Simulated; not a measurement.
# FeCu2GeS4: which magnetic order is lowest

A self-consistent run ends on one state, which hangs on the start. Several orders of FeCu2GeS4 are therefore started and their energies compared.

Main program and level: unnamed code; PBEsol with U = 7.8 eV on Cu d and U = 5.85 eV on Fe d; plane-wave spin-polarised DFT, collinear, default PAW files, self-consistent single point.

## Step 1: The structure

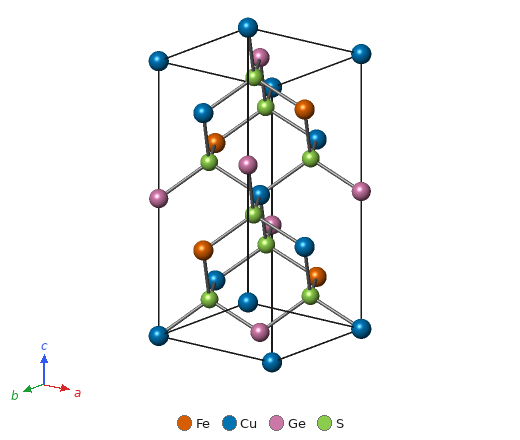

Start, viewed from a free direction; iron orange, copper blue, germanium pink, sulfur green. This picture shows the conventional cell, with its axes. Bonds to atoms that aren't drawn are left out. Some periodic images of atoms are drawn too.

## Step 2: Start 1: ferro +++

A self-consistent run from these starting moments shows which magnetic state they lead to.

All moments start parallel, the simplest order.

Contents of input.yaml:

```yaml
crystal:
  lattice:
    - [-2.656364, 2.656364, 5.296821]
    - [2.656364, -2.656364, 5.296821]
    - [2.656364, 2.656364, -5.296821]
  atoms:
    - { symbol: Fe, position: [0.75, 0.25, 0.5], spin: 4.0 }
    - { symbol: Cu, position: [0.25, 0.75, 0.5], spin: 1.0 }
    - { symbol: Cu, position: [0.0, 0.0, 0.0], spin: 1.0 }
    - { symbol: Ge, position: [0.5, 0.5, 0.0] }
    - { symbol: S, position: [0.123558, 0.126136, 0.501888] }
    - { symbol: S, position: [0.624248, 0.62167, 0.498112] }
    - { symbol: S, position: [0.37833, 0.876442, 0.002578] }
    - { symbol: S, position: [0.873864, 0.375752, 0.997422] }
magnetization:
  spin_polarized: true
kpoints:
  mp_grid: { grid: [8, 8, 8] }
hamiltonian:
  xc: pbesol
  hubbard:
    sites:
      - { species: Cu, l: d, u_eff: 7.8 }
      - { species: Fe, l: d, u_eff: 5.85 }
    projectors: ortho-atomic
scf:
  occupations: { method: fermi_dirac, width: 0.05 }
checkpoint:
  write: ground.run
  compress: false
  write_wavefunctions: false
  write_every: 100000
```

Command:

```
> dft run input.yaml --threads 4 --pin off --max-ram 8192MiB --backend cpu --events-out ev --progress --plain --runs-dir out
```

Numbers of over 12 decimals in the logs are rounded to 6 here.

Output:

```text
Engine: dft, aarch64-unknown-linux-gnu
Pseudopotentials: kind: paw
Pseudopotential: Fe, paw, valence charge 16, recommended cutoff 420 eV (normal), Fe.paw
Pseudopotential: Cu, paw, valence charge 19, recommended cutoff 420 eV (normal), Cu.paw
Pseudopotential: Ge, paw, valence charge 14, recommended cutoff 420 eV (normal), Ge.paw
Pseudopotential: S, paw, valence charge 6, recommended cutoff 420 eV (normal), S.paw
Functional definition: PBEsol
  exchange = pbesol_x
  correlation = pbesol_c
Crystal: 8 atoms, lattice volume = 149.503 Å³
Basis set: ecut = 420 eV, 2913 PW (Γ)
Bands: 59, of which v1, the nominal top of the filled ones, is band 46 counted from 1 (45 counted from 0)
Symmetry: 4 space group operations
Space group: I-4 (ITA 82), of the structure as read, at distance tolerance 5.3e-5 Å
Magnetic group: BNS 82.39 (UNI 699), of the structure as read, at distance tolerance 5.3e-5 Å
k-points: 78 of 512 (time reversal used)
Non-local potential: Fe, projectors of the file, l = 0: 3, l = 1: 2, l = 2: 3, l = 3: 1
Non-local potential: Cu, projectors of the file, l = 0: 3, l = 1: 2, l = 2: 3, l = 3: 1
Non-local potential: Ge, projectors of the file, l = 0: 2, l = 1: 2, l = 2: 3, l = 3: 1
Non-local potential: S, projectors of the file, l = 0: 2, l = 1: 2, l = 2: 2
PAW form: soft (Blöchl's): semilocal exchange-correlation on the pseudo side does not see the compensation charge
PAW frozen core: Fe, regenerated for the run's functional, and the local potential with it (the file was generated under x = pbe(κ = 0.804, μ = 0.219515), c = pbe(β = 0.066725))
PAW frozen core: Cu, regenerated for the run's functional, and the local potential with it (the file was generated under x = pbe(κ = 0.804, μ = 0.219515), c = pbe(β = 0.066725))
PAW frozen core: Ge, regenerated for the run's functional, and the local potential with it (the file was generated under x = pbe(κ = 0.804, μ = 0.219515), c = pbe(β = 0.066725))
PAW frozen core: S, regenerated for the run's functional, and the local potential with it (the file was generated under x = pbe(κ = 0.804, μ = 0.219515), c = pbe(β = 0.066725))
PAW one-centre angular grid: Fe, 590 points (default); XC on 64 Gauss nodes
PAW one-centre angular grid: Cu, 590 points (default); XC on 64 Gauss nodes
PAW one-centre angular grid: Ge, 590 points (default); XC on 64 Gauss nodes
PAW one-centre angular grid: S, 110 points (default); XC on 64 Gauss nodes
Initial density: superposition of atomic densities (chi_scale 0.1, normalization cell, long waves kept (reshape's long-wave potential 0.03 eV rms))
Starting moments: Σ|m| = 6 μB on 3 of 8 sites
Initial wavefunctions: pseudopotential atomic-orbital guess
Functional: x = pbesol(κ = 0.804, μ = 0.123457), c = pbesol(β = 0.046)
SCF iter   1: F=—  HF=-25422.259596 eV  |F-HF|=—  |Δ(HF+E_count)|=         —  Δρ=1.90e-1 (↑9.39e-2 ↓1.90e-1)  dr2=1.16e2  dr2_m=7.92e0  M=3.953 μB ∫|m|=4.025 μB  β_m=0.30  ethr=3.10e-3  ⟨swp⟩=6.4  Hψ=34697  notcnv=0  defer=21
preconditioner: auto → Kerker (q_TF=auto, 2.516 Å⁻¹)  [metal: Δε(μ)=0.010 eV  Ē_g=12.142 eV  σ=0.050 eV  W_gap=0.05  n_scr=36 (ndim 8)  ℏωp=25.0 eV  f_vac=0.000  D(μ)=5.79/eV (n_scr^D=44)]
spin=Collinear: Kerker preconditioning applied to the charge; magnetization (m = ρ↑ − ρ↓) channel mixes plain (no charge-response kernel on spin).
SCF iter   2: F=—  HF=-25420.832801 eV  |F-HF|=—  |Δ(HF+E_count)|=    1.43e0  Δρ=1.20e-1 (↑4.53e-2 ↓1.20e-1)  dr2=1.97e1  dr2_m=4.79e0  M=4.141 μB ∫|m|=4.753 μB  β_m=0.30  ethr=3.10e-3  ⟨swp⟩=4.0  Hψ=24193  notcnv=0  defer=875
SCF iter   3: F=—  HF=-25417.689281 eV  |F-HF|=—  |Δ(HF+E_count)|=    3.14e0  Δρ=5.65e-2 (↑3.13e-2 ↓5.65e-2)  dr2=2.49e0  dr2_m=2.04e0  M=4.002 μB ∫|m|=4.283 μB  β_m=0.30  ethr=3.10e-3  ⟨swp⟩=3.0  Hψ=19490  notcnv=0  defer=791
SCF iter   4: F=—  HF=-25418.072032 eV  |F-HF|=—  |Δ(HF+E_count)|=   3.83e-1  Δρ=3.83e-2 (↑3.83e-2 ↓2.71e-2)  dr2=2.72e0  dr2_m=9.05e-1  M=3.997 μB ∫|m|=4.057 μB  β_m=0.30  ethr=2.70e-3  ⟨swp⟩=2.6  Hψ=18486  notcnv=0  defer=771
SCF iter   5: F=—  HF=-25418.125360 eV  |F-HF|=—  |Δ(HF+E_count)|=   5.33e-2  Δρ=2.93e-2 (↑1.68e-2 ↓2.93e-2)  dr2=2.16e-1  dr2_m=7.15e-1  M=4.000 μB ∫|m|=4.096 μB  β_m=0.30  ethr=2.70e-3  ⟨swp⟩=2.1  Hψ=15116  notcnv=0  defer=990
SCF iter   6: F=—  HF=-25418.484396 eV  |F-HF|=—  |Δ(HF+E_count)|=   3.59e-1  Δρ=2.38e-2 (↑1.21e-2 ↓2.38e-2)  dr2=3.17e-1  dr2_m=4.11e-1  M=4.000 μB ∫|m|=4.087 μB  β_m=0.30  ethr=2.35e-4  ⟨swp⟩=2.3  Hψ=11887  notcnv=0  defer=895
SCF iter   7: F=—  HF=-25418.632195 eV  |F-HF|=—  |Δ(HF+E_count)|=   1.48e-1  Δρ=1.47e-2 (↑1.09e-2 ↓1.47e-2)  dr2=5.74e-2  dr2_m=2.21e-1  M=4.000 μB ∫|m|=4.064 μB  β_m=0.30  ethr=2.35e-4  ⟨swp⟩=2.1  Hψ=12325  notcnv=0  defer=895
Mixer restart at iter 7: flushing history
spin-set hold released at iteration 7 (site moments contracting): the magnetisation degrees of freedom join the quasi-Newton model from the next iteration; the mixer history was flushed
SCF iter   8: F=—  HF=-25418.741187 eV  |F-HF|=—  |Δ(HF+E_count)|=   1.09e-1  Δρ=9.98e-3 (↑8.91e-3 ↓9.98e-3)  dr2=1.71e-2  dr2_m=1.21e-1  M=4.000 μB ∫|m|=4.053 μB  β_m=0.65  ethr=6.24e-5  ⟨swp⟩=2.0  Hψ=13749  notcnv=0  defer=1097
SCF iter   9: F=—  HF=-25418.903583 eV  |F-HF|=—  |Δ(HF+E_count)|=   1.62e-1  Δρ=4.52e-3 (↑3.02e-3 ↓4.52e-3)  dr2=6.76e-2  dr2_m=1.67e-3  M=4.000 μB ∫|m|=4.053 μB  β_m=0.53  ethr=1.86e-5  ⟨swp⟩=2.5  Hψ=16569  notcnv=0  defer=1097
[...]
SCF iter  19: F=—  HF=-25418.887349 eV  |F-HF|=—  |Δ(HF+E_count)|=   1.40e-4  Δρ=3.59e-5 (↑3.59e-5 ↓3.43e-5)  dr2=4.52e-6  dr2_m=5.63e-8  M=4.000 μB ∫|m|=4.051 μB  β_m=0.81  ethr=7.78e-9  ⟨swp⟩=3.4  Hψ=17689  notcnv=0  defer=1010
SCF iter  20: F=—  HF=-25418.887352 eV  |F-HF|=—  |Δ(HF+E_count)|=   2.88e-6  Δρ=2.63e-5 (↑2.41e-5 ↓2.63e-5)  dr2=2.68e-6  dr2_m=2.90e-8  M=4.000 μB ∫|m|=4.051 μB  β_m=0.67  ethr=4.92e-9  ⟨swp⟩=2.4  Hψ=15678  notcnv=0  defer=1010
SCF iter  21: F=—  HF=-25418.887352 eV  |F-HF|=—  |Δ(HF+E_count)|=   5.44e-7  Δρ=1.03e-5 (↑1.03e-5 ↓9.52e-6)  dr2=4.98e-7  dr2_m=7.50e-9  M=4.000 μB ∫|m|=4.051 μB  β_m=0.83  ethr=2.91e-9  ⟨swp⟩=2.0  Hψ=11511  notcnv=0  defer=1010
SCF iter  22: F=—  HF=-25418.887352 eV  |F-HF|=—  |Δ(HF+E_count)|=   3.20e-8  Δρ=7.77e-6 (↑7.26e-6 ↓7.77e-6)  dr2=2.28e-7  dr2_m=1.19e-9  M=4.000 μB ∫|m|=4.051 μB  β_m=0.67  ethr=5.42e-10  ⟨swp⟩=2.0  Hψ=15068  notcnv=0  defer=1010
SCF iter  23: F=-25418.887352 eV  HF=-25418.887352 eV  |F-HF|=1.86e-8  |Δ(HF+E_count)|=   3.18e-8  Δρ=2.49e-6 (↑2.27e-6 ↓2.49e-6)  dr2=3.09e-8  dr2_m=1.14e-10  M=4.000 μB ∫|m|=4.051 μB  ethr=1.09e-10  ⟨swp⟩=1.0  Hψ=22501  notcnv=0
SCF 1 converged in 23 iterations: F = -25418.887352 eV  dr2 = 3.09e-8
  greatest PAW one-centre occupation: 1.004 electrons in one spin orbital (limit 2), on the Fe atom at site 0 (counted from 0), in its partial waves of l = 1
Symmetry: 2 space group operations
k-points: 150 of 512 (time reversal used)
Initial density: read from a saved state, or passed on in memory by an earlier SCF of this step, an earlier step, the calling program or the single point that the run made first
Starting moments: Σ|m| = 6 μB on 3 of 8 sites; this step starts from the density that it was given
Initial wavefunctions: those read from a saved state, or passed on in memory by an earlier step or the calling program
iter 1 solved again at ethr=3.36e-11 eV; its pass at ethr=1.09e-6 eV (dr2=3.09e-8 eV) is discarded
SCF iter   1: F=—  HF=-25418.887352 eV  |F-HF|=—  |Δ(HF+E_count)|=         —  Δρ=2.50e-6 (↑2.28e-6 ↓2.50e-6)  dr2=3.09e-8  dr2_m=1.15e-10  M=4.000 μB ∫|m|=4.051 μB  ethr=3.36e-11  ⟨swp⟩=1.0  Hψ=80595  notcnv=0
preconditioner: auto → Resta (q_TF=auto, 2.516 Å⁻¹)  ε∞=4.6  [insulator: Δε(μ)=0.932 eV  Ē_g=13.165 eV  σ=0.050 eV  W_gap=1.00  n_scr=36 (ndim 8)  ℏωp=25.0 eV  f_vac=0.033  D(μ)=0.00/eV (n_scr^D=0)  ε∞_Penn≈4.6]
spin=Collinear: Resta preconditioning applied to the charge; magnetization (m = ρ↑ − ρ↓) channel mixes plain (no charge-response kernel on spin).
SCF iter   2: F=—  HF=-25418.886379 eV  |F-HF|=—  |Δ(HF+E_count)|=   9.72e-4  Δρ=3.52e-4 (↑2.53e-4 ↓3.52e-4)  dr2=3.06e-4  dr2_m=4.55e-6  M=4.000 μB ∫|m|=4.051 μB  ethr=1.09e-6  ⟨swp⟩=1.0  Hψ=62128  notcnv=0
SCF iter   3: F=—  HF=-25418.887349 eV  |F-HF|=—  |Δ(HF+E_count)|=   9.69e-4  Δρ=2.34e-5 (↑1.88e-5 ↓2.34e-5)  dr2=3.09e-6  dr2_m=3.18e-7  M=4.000 μB ∫|m|=4.051 μB  ethr=5.59e-7  ⟨swp⟩=1.0  Hψ=37731  notcnv=0
SCF iter   4: F=-25418.887352 eV  HF=-25418.887352 eV  |F-HF|=4.16e-9  |Δ(HF+E_count)|=   3.14e-6  Δρ=1.01e-6 (↑8.76e-7 ↓1.01e-6)  dr2=3.22e-9  dr2_m=7.88e-11  M=4.000 μB ∫|m|=4.051 μB  ethr=1.09e-10  ⟨swp⟩=1.0  Hψ=36603  notcnv=0
SCF 2 converged in 4 iterations: F = -25418.887352 eV  dr2 = 3.22e-9
an SCF along what the orbitals of the run's state read of its open shells (or to have them read: on a GPU, or by another smearing), with 2 of the crystal's symmetry operations given up (150 k-points in place of 78), reached no lower state that the run goes on to. This is no proof of a minimum
SCF converged after 23 iterations
Magnetization: 4.0000 μB (48.0000 up, 44.0000 down)
Absolute magnetization: 4.0520 μB (∫|ρ↑−ρ↓|, with the PAW one-centre terms)
Spin contamination: 0.0213 ħ² per cell (⟨S²⟩ above its minimum at these occupations)
Per-site moments (μB) at R_I (Å): [(3.375917, 0.941980), (0.022926, 0.948529), (0.017942, 0.953166), (0.00912875, 0.948397), (0.027906, 0.941980), (0.027906, 0.941980), (0.027906, 0.941980), (0.027906, 0.941980)]
Free energy (F): -25418.887352 eV
Harris-Foulkes:  -25418.887352 eV  (|F-HF|=1.86e-8)
Internal energy: -25418.887351 eV  (E = F + TS)
E sigma→0 (E₀):  -25418.887351 eV
Entropy (-TS):   -0.000001 eV (-0.000 meV/atom)
Fermi energy:    8.345380 eV
--- Per-component energies (eV) ---
  E_band       = -1588.864710
  E_kinetic    = 1483.813355
  E_local      = -17353.533282  (includes V_loc(G=0)·N_el)
  E_nonlocal   = 1576.995442
  E_hartree    = 7581.982048
  E_xc         = -748.277855
  E_vxc        = -788.180771  (∫ρ·V_xc dr)
  E_hubbard    = 2.228477  (on-site DFT+U / exact-exchange correction)
  E_vhub       = -91.255503  (the Hubbard potential's part of the band-sum identity)
  E_paw        = -8932.657039  (= ΣΔE_a)
  E_vpaw       = -1580.651705  (= ΣTr[D̂ρ^β])
  E_aug_tail   = 0.001504  (compensation charges beyond the density's cutoff)
  E_ewald      = -9031.197340
  E_core_change = 1.757339  (= ΣΔE_core)
  E_smearing   = -0.000001  (= −TS)
  E_closure    = 0.000000  (closes the sum)
  Σ components = -25418.887352   (vs F -25418.887352, Δ=0.00e0)
Occupation matrices written to <dir>
```

The job ended after 3.9 min (4 threads of Arm Neoverse V1, shared host; peak memory 6 GiB; 15 min of CPU time).

In the SCF lines HF is the Harris–Foulkes energy and dr2 the Hartree energy of the density residual, in eV; the loop may stop once dr2 is under the threshold and the program's other checks hold. Hψ counts applications of the Hamiltonian.

Site moment by atom:

| atom | site moment (μB) |
| --- | --- |
| Fe1 | 3.38 |
| Cu2 | 0.02 |
| Cu3 | 0.02 |
| Ge4 | 0.01 |
| S5 | 0.03 |
| S6 | 0.03 |
| S7 | 0.03 |
| S8 | 0.03 |

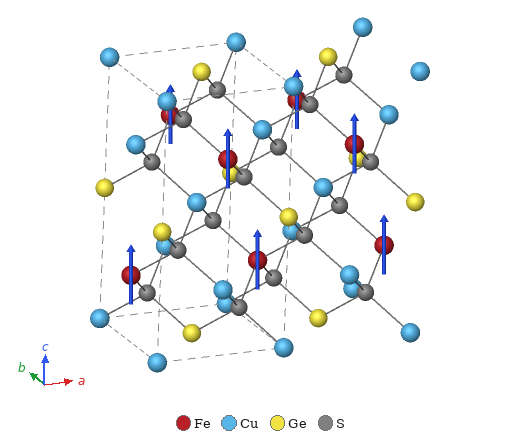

Site moment as arrows, the longest 3.38 μB. Up and down stand for the sign. Arrows give size and sign along the axis of quantisation, drawn up and down the page. Bonds to atoms that aren't drawn are left out. 2×1×1 conventional cells are drawn. Some periodic images of atoms are drawn too.

The run ends ferromagnetic, with moments up to 3.38 μB; some typed moments fell under 0.15 μB.

## Step 3: Run 2 (ferri +−−)

Now an order with opposed moments, at the same cutoff and smearing.

To compare like with like, the orbital state of the lowest run so far is carried over.

Contents of input.yaml:

```yaml
crystal:
  lattice:
    - [-2.656364, 2.656364, 5.296821]
    - [2.656364, -2.656364, 5.296821]
    - [2.656364, 2.656364, -5.296821]
  atoms:
    - { symbol: Fe, position: [0.75, 0.25, 0.5], spin: 4.0 }
    - { symbol: Cu, position: [0.25, 0.75, 0.5], spin: -1.0 }
    - { symbol: Cu, position: [0.0, 0.0, 0.0], spin: -1.0 }
    - { symbol: Ge, position: [0.5, 0.5, 0.0] }
    - { symbol: S, position: [0.123558, 0.126136, 0.501888] }
    - { symbol: S, position: [0.624248, 0.62167, 0.498112] }
    - { symbol: S, position: [0.37833, 0.876442, 0.002578] }
    - { symbol: S, position: [0.873864, 0.375752, 0.997422] }
magnetization:
  spin_polarized: true
kpoints:
  mp_grid: { grid: [8, 8, 8] }
hamiltonian:
  xc: pbesol
  hubbard:
    occupation_matrices:
      a0_more:
        matrix:
          - [0.996, 0.0, 0.0, 0.0, 0.0]
          - [0.0, 0.9919, 0.0, 0.0, 0.0]
          - [0.0, 0.0, 0.9919, 0.0, 0.0]
          - [0.0, 0.0, 0.0, 0.9888, 0.0042]
          - [0.0, 0.0, 0.0, 0.0042, 0.9882]
      a0_less:
        matrix:
          - [0.0503, 0.0, 0.0, 0.0, 0.0]
          - [0.0, 0.142, 0.0, 0.0, 0.0]
          - [0.0, 0.0, 0.142, 0.0, 0.0]
          - [0.0, 0.0, 0.0, 0.8974, -0.2297]
          - [0.0, 0.0, 0.0, -0.2297, 0.1705]
      a1_more:
        matrix:
          - [0.993, 0.0, 0.0, 0.0, 0.0]
          - [0.0, 0.9885, 0.0, 0.0, 0.0]
          - [0.0, 0.0, 0.9885, 0.0, 0.0]
          - [0.0, 0.0, 0.0, 0.9902, -0.0035]
          - [0.0, 0.0, 0.0, -0.0035, 0.9869]
      a1_less:
        matrix:
          - [0.9921, 0.0, 0.0, 0.0, 0.0]
          - [0.0, 0.9848, 0.0, 0.0, 0.0]
          - [0.0, 0.0, 0.9848, 0.0, 0.0]
          - [0.0, 0.0, 0.0, 0.99, -0.0035]
          - [0.0, 0.0, 0.0, -0.0035, 0.9862]
      a2_more:
        matrix:
          - [0.9885, 0.0, 0.0, 0.0, 0.0]
          - [0.0, 0.9877, 0.0, 0.0, 0.0]
          - [0.0, 0.0, 0.9877, 0.0, 0.0]
          - [0.0, 0.0, 0.0, 0.9947, 0.0001]
          - [0.0, 0.0, 0.0, 0.0001, 0.989]
      a2_less:
        matrix:
          - [0.9885, 0.0, 0.0, 0.0, 0.0]
          - [0.0, 0.9861, 0.0, 0.0, 0.0]
          - [0.0, 0.0, 0.9861, 0.0, 0.0]
          - [0.0, 0.0, 0.0, 0.9939, 0.001]
          - [0.0, 0.0, 0.0, 0.001, 0.9851]
    sites:
      - { site: 0, l: d, u_eff: 5.85, starting_ns: [{ spin: up, occupation_matrix: a0_more }, { spin: down, occupation_matrix: a0_less }] }
      - { site: 1, l: d, u_eff: 7.8, starting_ns: [{ spin: up, occupation_matrix: a1_less }, { spin: down, occupation_matrix: a1_more }] }
      - { site: 2, l: d, u_eff: 7.8, starting_ns: [{ spin: up, occupation_matrix: a2_less }, { spin: down, occupation_matrix: a2_more }] }
    projectors: ortho-atomic
scf:
  occupations: { method: fermi_dirac, width: 0.05 }
  lower_state_search: "off"
checkpoint:
  write: ground.run
  compress: false
  write_wavefunctions: false
  write_every: 100000
```

Output:

```text
[...]
Crystal: 8 atoms, lattice volume = 149.503 Å³
Basis set: ecut = 420 eV, 2913 PW (Γ)
Bands: 59, of which v1, the nominal top of the filled ones, is band 46 counted from 1 (45 counted from 0)
Symmetry: 4 space group operations
[...]
k-points: 78 of 512 (time reversal used)
[...]
Starting moments: Σ|m| = 6 μB on 3 of 8 sites
[...]
SCF iter   1: F=—  HF=-25422.220057 eV  |F-HF|=—  |Δ(HF+E_count)|=         —  Δρ=1.46e-1 (↑2.58e-2 ↓1.46e-1)  dr2=4.65e1  dr2_m=5.52e0  M=2.639 μB ∫|m|=3.253 μB  β_m=0.30  ethr=3.10e-3  ⟨swp⟩=5.7  Hψ=33203  notcnv=0  defer=185
[...]
SCF iter  15: F=-25418.887351 eV  HF=-25418.887351 eV  |F-HF|=3.22e-8  |Δ(HF+E_count)|=   5.35e-7  Δρ=4.06e-6 (↑2.43e-6 ↓4.06e-6)  dr2=2.32e-8  dr2_m=4.10e-9  M=4.000 μB ∫|m|=4.051 μB  ethr=1.09e-10  ⟨swp⟩=1.2  Hψ=25205  notcnv=0
SCF 1 converged in 15 iterations: F = -25418.887351 eV  dr2 = 2.32e-8
[...]
SCF converged after 15 iterations
Magnetization: 4.0000 μB (48.0000 up, 44.0000 down)
Absolute magnetization: 4.0520 μB (∫|ρ↑−ρ↓|, with the PAW one-centre terms)
[...]
Per-site moments (μB) at R_I (Å): [(3.375907, 0.941980), (0.022926, 0.948529), (0.017933, 0.953166), (0.0091403, 0.948397), (0.027903, 0.941980), (0.027903, 0.941980), (0.027903, 0.941980), (0.027903, 0.941980)]
Free energy (F): -25418.887351 eV
[...]
Internal energy: -25418.887351 eV  (E = F + TS)
E sigma→0 (E₀):  -25418.887351 eV
Entropy (-TS):   -0.000001 eV (-0.000 meV/atom)
Fermi energy:    8.345349 eV
[...]
--- Specified on-site occupations, and those of the state reported ---
  electrons in the specified blocks: 26.1313 specified, 26.1314 found
  site 2 (l=d) ↓: largest change of an orbital's occupation 0.0042; electrons 4.9476 specified, 4.9397 found; spectral distance 0.0040
  site 2 (l=d) ↑: largest change of an orbital's occupation 0.0041; electrons 4.9397 specified, 4.9477 found; spectral distance 0.0041
[...]
Occupation matrices written to <dir>
```

The job ended after 58 s (4 threads; peak memory 1.4 GiB; 3.7 min of CPU time).

Site moment by atom:

| atom | site moment (μB) |
| --- | --- |
| Fe1 | 3.38 |
| Cu2 | 0.02 |
| Cu3 | 0.02 |
| Ge4 | 0.01 |
| S5 | 0.03 |
| S6 | 0.03 |
| S7 | 0.03 |
| S8 | 0.03 |

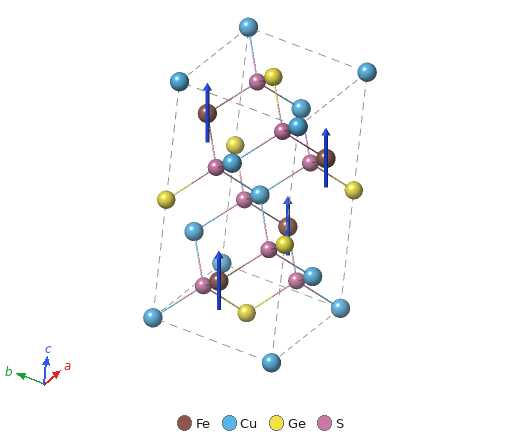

Site moment as arrows, the longest 3.38 μB. Up and down stand for the sign. Arrows give size and sign along the axis of quantisation, drawn up and down the page. Bonds to atoms that aren't drawn are left out. Some periodic images of atoms are drawn too.

The run ends ferromagnetic, with moments up to 3.38 μB; some typed moments fell under 0.15 μB.

(Part 1 of 3 ends here.)

[Logs and program files are shortened in this print: banners, set-up blocks, solver, clock and traceback lines can be left out without a mark of their own.]

[Logs are printed without paths, hosts, clocks, repeated set-up lines and the standing remarks that a program may print on its own settings, such as how far it seeks lower states.]

[Hosts, paths, dates, database ids (printed as entryN), source tags and the programs' standing remarks are cut or masked in the printed files.]

[Where a cell is said to come from a database of computed structures, the database is the Materials Project.]
